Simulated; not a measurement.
**V_Al-H in Al2O3 (R-3c), charge −1**

Aim: the structure, spin and electronic states of V_Al-H in Al2O3 (R-3c) with charge −1. The model is a cell of 80 host atoms with 1 Al taken out and 1 H put in.

Main program and level: unnamed code; plane-wave PAW DFT, PBEsol; relaxation and single points of a defect supercell at fixed charge in a uniform background.

## 1. Set-up

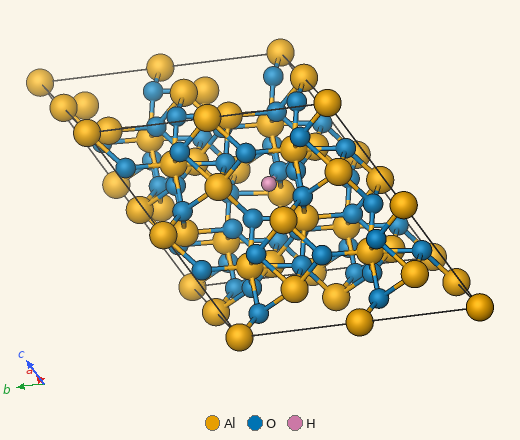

The cell as given, from a free direction (aluminium orange, oxygen blue, hydrogen pink). Bonds to atoms that aren't drawn are left out. Some periodic images of atoms are drawn too.

The cell holds 80 atoms: 31 Al, 48 O and 1 H. Its edges and angles: a = 10.278 Å, b = 10.278 Å, c = 10.278 Å, α = 55.3°, β = 55.3°, γ = 55.3°. It derives from Al2O3 (space group R-3c). Nearest the centre at fractional (0.426, 0.426, 0.426): H80 at 0.87 Å, O48 at 1.86 Å, O19 at 1.86 Å, O25 at 1.86 Å, O46 at 1.97 Å, O24 at 1.97 Å, O17 at 1.97 Å, Al1 at 2.66 Å. The cell carries charge −1.

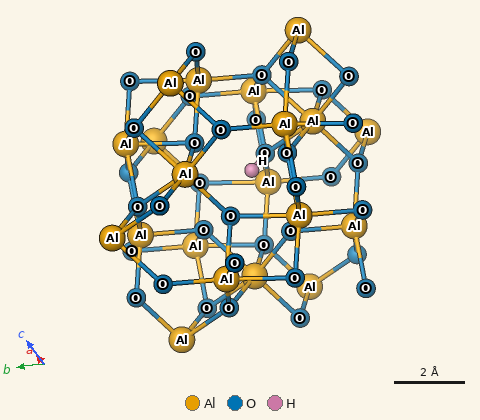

The atoms within 5 Å of the centre.

The host's dielectric constants go in as inputs: (3.29, 3.29, 3.26) for the electrons alone, (9.66, 9.66, 11.75) with the ions, from a response run on this crystal (DFPT, PBEsol) at that run's own cell.

The cell's shortest repeat is 9.5 Å.

Spin is on, and the cell's moment is fixed at 1 μB.

## 2. Relaxing the atoms, PBEsol

Each atom starts 0.05 Å or so off its site in a random direction. Forces are taken at one point at (¼, ¼, ¼). The cell holds 1 electron more than the neutral one, with a uniform background that keeps it neutral on the whole. The electron count is odd, so at least one spin is unpaired; this run locks the moment at 1 μB.

Contents of qm1_M1.relax/input.yaml:

```yaml
crystal:
  lattice:
    - [4.77330533, 2.75586912, 8.67524507]
    - [-4.77330533, 2.75586912, 8.67524507]
    - [0.0, -5.51173823, 8.67524507]
  atoms:
    - { symbol: Al, position: [0.3239766, 0.3239766, 0.3239766] }
    - { symbol: Al, position: [0.0739766, 0.0739766, 0.0739766] }
    - { symbol: Al, position: [0.1760234, 0.1760234, 0.1760234] }
    - { symbol: O, position: [0.22208415, 0.02791585, 0.375] }
    - { symbol: O, position: [0.47208415, 0.125, 0.27791585] }
    - { symbol: O, position: [0.02791585, 0.375, 0.22208415] }
    - { symbol: O, position: [0.375, 0.22208415, 0.02791585] }
    - { symbol: O, position: [0.125, 0.27791585, 0.47208415] }
    - { symbol: O, position: [0.27791585, 0.47208415, 0.125] }
    - { symbol: Al, position: [0.3239766, 0.3239766, 0.8239766] }
    - { symbol: Al, position: [0.4260234, 0.4260234, 0.9260234] }
    - { symbol: Al, position: [0.0739766, 0.0739766, 0.5739766] }
    - { symbol: Al, position: [0.1760234, 0.1760234, 0.6760234] }
    - { symbol: O, position: [0.22208415, 0.02791585, 0.875] }
    - { symbol: O, position: [0.47208415, 0.125, 0.77791585] }
    - { symbol: O, position: [0.02791585, 0.375, 0.72208415] }
    - { symbol: O, position: [0.375, 0.22208415, 0.52791585] }
    - { symbol: O, position: [0.125, 0.27791585, 0.97208415] }
    - { symbol: O, position: [0.27791585, 0.47208415, 0.625] }
    - { symbol: Al, position: [0.3239766, 0.8239766, 0.3239766] }
    - { symbol: Al, position: [0.4260234, 0.9260234, 0.4260234] }
    - { symbol: Al, position: [0.0739766, 0.5739766, 0.0739766] }
    - { symbol: Al, position: [0.1760234, 0.6760234, 0.1760234] }
    - { symbol: O, position: [0.22208415, 0.52791585, 0.375] }
    - { symbol: O, position: [0.47208415, 0.625, 0.27791585] }
    - { symbol: O, position: [0.02791585, 0.875, 0.22208415] }
    - { symbol: O, position: [0.375, 0.72208415, 0.02791585] }
    - { symbol: O, position: [0.125, 0.77791585, 0.47208415] }
    - { symbol: O, position: [0.27791585, 0.97208415, 0.125] }
    - { symbol: Al, position: [0.3239766, 0.8239766, 0.8239766] }
    - { symbol: Al, position: [0.4260234, 0.9260234, 0.9260234] }
    - { symbol: Al, position: [0.0739766, 0.5739766, 0.5739766] }
    - { symbol: Al, position: [0.1760234, 0.6760234, 0.6760234] }
    - { symbol: O, position: [0.22208415, 0.52791585, 0.875] }
    - { symbol: O, position: [0.47208415, 0.625, 0.77791585] }
    - { symbol: O, position: [0.02791585, 0.875, 0.72208415] }
    - { symbol: O, position: [0.375, 0.72208415, 0.52791585] }
    - { symbol: O, position: [0.125, 0.77791585, 0.97208415] }
    - { symbol: O, position: [0.27791585, 0.97208415, 0.625] }
    - { symbol: Al, position: [0.8239766, 0.3239766, 0.3239766] }
    - { symbol: Al, position: [0.9260234, 0.4260234, 0.4260234] }
    - { symbol: Al, position: [0.5739766, 0.0739766, 0.0739766] }
    - { symbol: Al, position: [0.6760234, 0.1760234, 0.1760234] }
    - { symbol: O, position: [0.72208415, 0.02791585, 0.375] }
    - { symbol: O, position: [0.97208415, 0.125, 0.27791585] }
    - { symbol: O, position: [0.52791585, 0.375, 0.22208415] }
    - { symbol: O, position: [0.875, 0.22208415, 0.02791585] }
    - { symbol: O, position: [0.625, 0.27791585, 0.47208415] }
    - { symbol: O, position: [0.77791585, 0.47208415, 0.125] }
    - { symbol: Al, position: [0.8239766, 0.3239766, 0.8239766] }
    - { symbol: Al, position: [0.9260234, 0.4260234, 0.9260234] }
    - { symbol: Al, position: [0.5739766, 0.0739766, 0.5739766] }
    - { symbol: Al, position: [0.6760234, 0.1760234, 0.6760234] }
    - { symbol: O, position: [0.72208415, 0.02791585, 0.875] }
    - { symbol: O, position: [0.97208415, 0.125, 0.77791585] }
    - { symbol: O, position: [0.52791585, 0.375, 0.72208415] }
    - { symbol: O, position: [0.875, 0.22208415, 0.52791585] }
    - { symbol: O, position: [0.625, 0.27791585, 0.97208415] }
    - { symbol: O, position: [0.77791585, 0.47208415, 0.625] }
    - { symbol: Al, position: [0.8239766, 0.8239766, 0.3239766] }
    - { symbol: Al, position: [0.9260234, 0.9260234, 0.4260234] }
    - { symbol: Al, position: [0.5739766, 0.5739766, 0.0739766] }
    - { symbol: Al, position: [0.6760234, 0.6760234, 0.1760234] }
    - { symbol: O, position: [0.72208415, 0.52791585, 0.375] }
    - { symbol: O, position: [0.97208415, 0.625, 0.27791585] }
    - { symbol: O, position: [0.52791585, 0.875, 0.22208415] }
    - { symbol: O, position: [0.875, 0.72208415, 0.02791585] }
    - { symbol: O, position: [0.625, 0.77791585, 0.47208415] }
    - { symbol: O, position: [0.77791585, 0.97208415, 0.125] }
    - { symbol: Al, position: [0.8239766, 0.8239766, 0.8239766] }
    - { symbol: Al, position: [0.9260234, 0.9260234, 0.9260234] }
    - { symbol: Al, position: [0.5739766, 0.5739766, 0.5739766] }
    - { symbol: Al, position: [0.6760234, 0.6760234, 0.6760234] }
    - { symbol: O, position: [0.72208415, 0.52791585, 0.875] }
    - { symbol: O, position: [0.97208415, 0.625, 0.77791585] }
    - { symbol: O, position: [0.52791585, 0.875, 0.72208415] }
    - { symbol: O, position: [0.875, 0.72208415, 0.52791585] }
    - { symbol: O, position: [0.625, 0.77791585, 0.97208415] }
    - { symbol: O, position: [0.77791585, 0.97208415, 0.625] }
    - { symbol: H, position: [0.518791, 0.357068, 0.447435] }
  host:
    repeats: [2, 2, 2]
    atoms:
      - { symbol: Al, position: [0.6479532, 0.6479532, 0.6479532] }
      - { symbol: Al, position: [0.8520468, 0.8520468, 0.8520468] }
      # ... 8 more atoms of the perfect host
total_charge: -1
basis:
  ecutwfc: 420
  xc_grid: 2
hamiltonian:
  xc: pbesol
  pseudopotentials: { kind: paw, paw: { folder: soft_1 }, xc_functional: pbe }
kpoints:
  mp_grid: { grid: [1, 1, 1], shift: [0.25, 0.25, 0.25] }
magnetization:
  spin_polarized: true
  initial_magnetization: 1
  spin_locking: { lock_magnetization: hard }
scf:
  occupations: { method: fixed }
  max_iter: 60
output:
  forces: true
  charged_corrections:
    epsilon: [3.29, 3.29, 3.26]
    static_epsilon: [9.66, 9.66, 11.75]
    defect_position: [0.426023, 0.426023, 0.426023]
relax:
  f_tol: 0.02
  max_steps: 80
  random_displacement: { amplitude: 0.05, seed: 6042 }
checkpoint:
  write: "../qm1_M1.relax.run"
  compress: false
  write_wavefunctions: true
  write_every: 100000
```

Launch:

```sh
$ dft run input.yaml --threads 4 --pin off --max-ram 7536MiB --backend cpu --events-out ev --progress --plain --runs-dir out
```

Numbers of over 12 decimals in the logs are rounded to 6 here.

What it wrote:

```text
[... repeated set-up lines and file paths are left out, and long positions are rounded to six places ...]
Engine: dft, x86_64-unknown-linux-gnu
Pseudopotentials: kind: paw
Pseudopotential: Al, paw, valence charge 3, recommended cutoff 420 eV (normal), soft_1/Al.paw
Pseudopotential: O, paw, valence charge 6, recommended cutoff 420 eV (normal), soft_1/O.paw
Pseudopotential: H, paw, valence charge 1, recommended cutoff 420 eV (normal), soft_1/H.paw
Functional definition: PBEsol
  exchange = pbesol_x
  correlation = pbesol_c
Crystal: 80 atoms, lattice volume = 684.717 Å³
Basis set: ecut = 420 eV, 13355 PW (Γ), exchange–correlation on 144×144×144 points (8 copies of the dense FFT grid, shifted against one another)
Bands: 272, of which v1, the nominal top of the filled ones, is band 192 counted from 1 (191 counted from 0)
Symmetry: 1 space group operations
k-points: 1
Non-local potential: Al, projectors of the file, l = 0: 2, l = 1: 2, l = 2: 1
Non-local potential: O, projectors of the file, l = 0: 2, l = 1: 2, l = 2: 1
Non-local potential: H, projectors of the file, l = 0: 2, l = 1: 1
PAW form: soft (Blöchl's): semilocal exchange-correlation on the pseudo side does not see the compensation charge
PAW frozen core: Al, regenerated for the run's functional, and the local potential with it (the file was generated under x = pbe(κ = 0.804, μ = 0.219515), c = pbe(β = 0.066725))
PAW frozen core: O, regenerated for the run's functional, and the local potential with it (the file was generated under x = pbe(κ = 0.804, μ = 0.219515), c = pbe(β = 0.066725))
PAW one-centre angular grid: Al, 110 points (default); XC on 64 Gauss nodes
PAW one-centre angular grid: O, 110 points (default); XC on 64 Gauss nodes
PAW one-centre angular grid: H, 110 points (default); XC on 64 Gauss nodes
Initial density: superposition of atomic densities (chi_scale 0.1, normalization cell, long waves kept (reshape's long-wave potential 0.16 eV rms))
Starting moments: Σ|m| = 1 μB on 80 of 80 sites
Initial wavefunctions: pseudopotential atomic-orbital guess
Functional: x = pbesol(κ = 0.804, μ = 0.123457), c = pbesol(β = 0.046)
SCF iter   1: F=—  HF=-43325.036135 eV  |F-HF|=—  |Δ(HF+E_count)|=         —  Δρ=5.75e-2 (↑5.66e-2 ↓5.75e-2)  dr2=8.42e1  dr2_m=4.27e-1  M=1.000 μB ∫|m|=1.021 μB  β_m=0.30  ethr=3.10e-3  ⟨swp⟩=5.0  Hψ=1640  notcnv=0  defer=156
preconditioner: auto → Resta (q_TF=auto, 2.477 Å⁻¹)  ε∞=3.3  [insulator: Δε(μ)=0.150 eV  Ē_g=18.182 eV  n_scr=174 (ndim 8)  ℏωp=27.8 eV  f_vac=0.000  ε∞_Penn≈3.3]
spin=Collinear: Resta preconditioning applied to the charge; magnetization (m = ρ↑ − ρ↓) channel mixes plain (no charge-response kernel on spin).
SCF iter   2: F=—  HF=-43307.924029 eV  |F-HF|=—  |Δ(HF+E_count)|=    1.71e1  Δρ=3.37e-2 (↑2.83e-2 ↓3.37e-2)  dr2=2.41e1  dr2_m=5.90e-1  M=1.000 μB ∫|m|=1.041 μB  β_m=0.42  ethr=3.10e-3  ⟨swp⟩=2.5  Hψ=917  notcnv=0  defer=156
SCF iter   3: F=—  HF=-43304.046033 eV  |F-HF|=—  |Δ(HF+E_count)|=    3.88e0  Δρ=2.98e-2 (↑1.62e-2 ↓2.98e-2)  dr2=1.11e1  dr2_m=6.12e-1  M=1.000 μB ∫|m|=1.194 μB  β_m=0.38  ethr=3.10e-3  ⟨swp⟩=3.0  Hψ=790  notcnv=0  defer=156
SCF iter   4: F=—  HF=-43302.319482 eV  |F-HF|=—  |Δ(HF+E_count)|=    1.73e0  Δρ=1.86e-2 (↑1.00e-2 ↓1.86e-2)  dr2=3.57e0  dr2_m=3.41e-1  M=1.000 μB ∫|m|=1.099 μB  β_m=0.58  ethr=2.89e-3  ⟨swp⟩=2.0  Hψ=724  notcnv=0  defer=154
SCF iter   5: F=—  HF=-43302.519224 eV  |F-HF|=—  |Δ(HF+E_count)|=   2.00e-1  Δρ=2.14e-2 (↑7.59e-3 ↓2.14e-2)  dr2=5.10e0  dr2_m=4.35e-1  M=1.000 μB ∫|m|=1.095 μB  β_m=0.47  ethr=9.33e-4  ⟨swp⟩=3.0  Hψ=777  notcnv=0  defer=157
SCF iter   6: F=—  HF=-43302.090419 eV  |F-HF|=—  |Δ(HF+E_count)|=   4.29e-1  Δρ=1.82e-2 (↑2.87e-3 ↓1.82e-2)  dr2=3.41e0  dr2_m=4.64e-1  M=1.000 μB ∫|m|=1.121 μB  β_m=0.44  ethr=9.33e-4  ⟨swp⟩=2.0  Hψ=636  notcnv=0  defer=156
SCF iter   7: F=—  HF=-43301.955516 eV  |F-HF|=—  |Δ(HF+E_count)|=   1.35e-1  Δρ=1.41e-2 (↑1.41e-3 ↓1.41e-2)  dr2=1.72e0  dr2_m=2.84e-1  M=1.000 μB ∫|m|=1.095 μB  β_m=0.40  ethr=8.90e-4  ⟨swp⟩=1.5  Hψ=477  notcnv=0  defer=154
SCF iter   8: F=—  HF=-43301.880539 eV  |F-HF|=—  |Δ(HF+E_count)|=   7.50e-2  Δρ=1.28e-2 (↑6.94e-4 ↓1.28e-2)  dr2=1.37e0  dr2_m=2.46e-1  M=1.000 μB ∫|m|=1.089 μB  β_m=0.60  ethr=4.49e-4  ⟨swp⟩=1.5  Hψ=479  notcnv=0  defer=153
SCF iter   9: F=—  HF=-43301.863174 eV  |F-HF|=—  |Δ(HF+E_count)|=   1.74e-2  Δρ=1.06e-2 (↑3.43e-4 ↓1.06e-2)  dr2=1.02e0  dr2_m=1.77e-1  M=1.000 μB ∫|m|=1.105 μB  β_m=0.63  ethr=3.59e-4  ⟨swp⟩=1.5  Hψ=395  notcnv=0  defer=154
SCF iter  10: F=—  HF=-43301.847719 eV  |F-HF|=—  |Δ(HF+E_count)|=   1.55e-2  Δρ=7.40e-3 (↑3.79e-4 ↓7.40e-3)  dr2=4.68e-1  dr2_m=8.36e-2  M=1.000 μB ∫|m|=1.096 μB  β_m=0.58  ethr=2.67e-4  ⟨swp⟩=1.0  Hψ=475  notcnv=0  defer=154
SCF iter  11: F=—  HF=-43301.837397 eV  |F-HF|=—  |Δ(HF+E_count)|=   1.03e-2  Δρ=6.22e-3 (↑2.55e-4 ↓6.22e-3)  dr2=3.48e-1  dr2_m=5.95e-2  M=1.000 μB ∫|m|=1.088 μB  β_m=0.42  ethr=1.22e-4  ⟨swp⟩=2.0  Hψ=395  notcnv=0  defer=154
SCF iter  12: F=—  HF=-43301.829786 eV  |F-HF|=—  |Δ(HF+E_count)|=   7.61e-3  Δρ=2.42e-3 (↑1.26e-4 ↓2.42e-3)  dr2=5.42e-2  dr2_m=9.25e-3  M=1.000 μB ∫|m|=1.074 μB  β_m=0.41  ethr=9.08e-5  ⟨swp⟩=1.0  Hψ=393  notcnv=0  defer=154
[...]
relax step   2: F+E_penalty+E_count = -43303.81848259 eV  Δ(F+E_penalty+E_count) = -1.990e0 eV  max|allowed force component| = 2.469e0 eV/Å  Δτ_max = 0.1389 Å  (15 SCF iters, dr2 threshold 1.00e-4 eV, accepted)
relax step   3: F+E_penalty+E_count = -43304.47164460 eV  Δ(F+E_penalty+E_count) = -6.532e-1 eV  max|allowed force component| = 6.531e0 eV/Å  Δτ_max = 0.1438 Å  (13 SCF iters, dr2 threshold 1.00e-4 eV, accepted)
relax step   4: F+E_penalty+E_count = -43305.00668051 eV  Δ(F+E_penalty+E_count) = -5.350e-1 eV  max|allowed force component| = 6.304e-1 eV/Å  Δτ_max = 0.1468 Å  (12 SCF iters, dr2 threshold 1.00e-4 eV, accepted)
relax step   5: F+E_penalty+E_count = -43305.03945504 eV  Δ(F+E_penalty+E_count) = -3.277e-2 eV  max|allowed force component| = 1.496e-1 eV/Å  Δτ_max = 0.0495 Å  (13 SCF iters, dr2 threshold 2.48e-5 eV, accepted)
relax step   6: F+E_penalty+E_count = -43305.05442239 eV  Δ(F+E_penalty+E_count) = -1.497e-2 eV  max|allowed force component| = 2.968e-2 eV/Å  Δτ_max = 0.0206 Å  (11 SCF iters, dr2 threshold 1.40e-6 eV, accepted)
relax step   7: F+E_penalty+E_count = -43305.05457268 eV  Δ(F+E_penalty+E_count) = -1.503e-4 eV  max|allowed force component| = 3.828e-2 eV/Å  Δτ_max = 0.0223 Å  (10 SCF iters, accepted)
[...]
relax step   8: F+E_penalty+E_count = -43305.05494049 eV  Δ(F+E_penalty+E_count) = -3.678e-4 eV  max|allowed force component| = 5.833e-3 eV/Å  Δτ_max = 0.0163 Å  (10 SCF iters, accepted)
NSCF: frozen V_eff on 1 k-points
the band table was solved once a step of the walk had ended and its energy, with any forces and stress, was formed, with the checks that follow a solve (2811 applications of the Hamiltonian). They found nothing against the state; [...]
SCF converged after 10 iterations
Stability checked in part: among states of this total moment the steps that led to this state did not find it unstable. No probe was made; neither looks for a lower state of another moment (fixed_total_moment; see scf.lower_state_search)
Magnetization: 1.0000 μB (192.0000 up, 191.0000 down)
Absolute magnetization: 1.0867 μB (∫|ρ↑−ρ↓|, with the PAW one-centre terms)
Spin contamination: 0.0011 ħ² per cell (⟨S²⟩ above its minimum at these occupations)
Per-site moments (μB) at R_I (Å): [(-0.000778584, 0.769441), (-8.324729287904789e-5, 0.765174), (-1.739157428708489e-5, 0.764374), [... 77 left out ...]
Free energy (F): -43305.054940 eV
Harris-Foulkes:  -43305.054940 eV  (|F-HF|=7.13e-10)
Internal energy: -43305.054940 eV  (E = F + TS)
E sigma→0 (E₀):  -43305.054940 eV
Fermi energy:    7.656515 (↑ 7.496464, ↓ 7.656515) eV
--- Per-component energies (eV) ---
  E_band       = 363.070701
  E_kinetic    = 9087.580803
  E_local      = -15860.475049  (includes V_loc(G=0)·N_el)
  E_nonlocal   = 2823.911622
  E_hartree    = 5969.181885
  E_xc         = -4655.601956
  E_vxc        = -5401.593404  (∫ρ·V_xc dr)
  E_paw        = -21724.471809  (= ΣΔE_a)
  E_vpaw       = -2224.754248  (= ΣTr[D̂ρ^β])
  E_aug_tail   = 0.037158  (compensation charges beyond the density's cutoff)
  E_ewald      = -18947.504724
  E_core_change = 2.287131  (= ΣΔE_core)
  E_smearing   = -0.000000  (= −TS)
  E_closure    = 0.000000  (closes the sum)
  E_deformation_potential = -18.239909  (in the stress; not in F)
  Σ components = -43305.054940   (vs F -43305.054940, Δ=0.00e0)
--- Forces (eV/Å), atoms counted from 1 ---
  atom   1  Al    -0.00271739     0.00204463     0.00559273
  atom   2  Al     0.00205536    -0.00129619    -0.00051034
  [... 14 atoms left out ...]
  atom  17  O      0.00121154     0.00195641     0.00086922
  [... 1 atom left out ...]
  atom  19  O      0.00129357    -0.00175325    -0.00094308
  [... 4 atoms left out ...]
  atom  24  O      0.00151262    -0.00014334     0.00071812
  atom  25  O      0.00043029    -0.00135462    -0.00084540
  [... 20 atoms left out ...]
  atom  46  O      0.00087777    -0.00194680     0.00097803
  [... 1 atom left out ...]
  atom  48  O     -0.00218619    -0.00226038    -0.00583234
  [... 3 atoms left out ...]
  atom  52  Al     0.00231088     0.00068518     0.00138913
  [... 9 atoms left out ...]
  atom  62  Al    -0.00007750    -0.00360530     0.00118718
  [... 17 atoms left out ...]
  atom  80  H     -0.00512180     0.00061471     0.00251061
  max |Σ_I F_I| component: 1.79e-5 eV/Å
--- Charged-cell corrections in eV (Makov–Payne, q = -1.000 e, ε = [9.660, 9.660, 11.750]) ---
  F (periodic)     = -43305.054940  (uncorrected; the corrections below are reported, never added to it)
  E_corr1          = +0.228800  (monopole, q²α_M/2ε̄L, of the cell on which ε is isotropic)
  F Makov-Payne    = -43304.826141  (F + E_corr1; no measured alignment; for a localised charge, not one spread in a band: unchecked)
  no potential alignment in this run, which stands beside a crystal: run the host's input off dft write-host-input, and read the two finished runs by dft place-levels (neither reads a slab, a wire or a sheet, whose cell leaves a vacuum)
--- Band table (eV) ---
  k-point 0 ↑: bands = ["-11.9271", "-11.5440", "-11.1935", "-10.8801", [... 264 left out ...] "20.3777", "20.3964", "20.4346", "20.4685"]
  k-point 0 ↓: bands = ["-11.9172", "-11.5384", "-11.1798", "-10.8721", [... 264 left out ...] "20.3841", "20.4036", "20.4409", "20.4746"]
--- Relaxed structure (8 steps of the walk, 8 accepted, 0 SCFs on fresh bases) ---
  F+E_penalty+E_count = -43305.05494049 eV   max|allowed force component| = 5.833e-3 eV/Å
  atoms:
    - { symbol: Al, position: [0.330609, 0.330149, 0.329918] }
    - { symbol: Al, position: [0.073767, 0.074375, 0.073547] }
    [... 14 atoms left out ...]
    - { symbol: O, position: [0.371784, 0.208766, 0.532260] }
    [... 1 atom left out ...]
    - { symbol: O, position: [0.266840, 0.475810, 0.636948] }
    [... 4 atoms left out ...]
    - { symbol: O, position: [0.208248, 0.532182, 0.370136] }
    - { symbol: O, position: [0.477138, 0.635576, 0.266507] }
    [... 20 atoms left out ...]
    - { symbol: O, position: [0.532298, 0.370851, 0.209428] }
    [... 1 atom left out ...]
    - { symbol: O, position: [0.629233, 0.278024, 0.469720] }
    [... 3 atoms left out ...]
    - { symbol: Al, position: [0.566246, 0.080260, 0.571563] }
    [... 9 atoms left out ...]
    - { symbol: Al, position: [0.567806, 0.566665, 0.087748] }
    [... 17 atoms left out ...]
    - { symbol: H, position: [0.527760, 0.382831, 0.454751] }
```

Elapsed: 2.5 min, on 4 threads of Intel Xeon Platinum 8259CL at 2.50GHz (Skylake/Cascade Lake), shared host; peak memory 2.3 GiB.

(Continued in part 2 of 2.)

[Logs are printed without paths, hosts, clocks, repeated set-up lines and the standing remarks that a program may print on its own settings, such as how far it seeks lower states.]

[Hosts, paths, dates, database ids (printed as entryN), source tags and the programs' standing remarks are cut or masked in the printed files.]

[A defect's name tells the site on which it was built; relaxed atoms can leave that site.]

[For some hosts the program warned that the k-mesh of the response run may be too coarse for force constants and the static dielectric constant; such warnings are not shown here.]
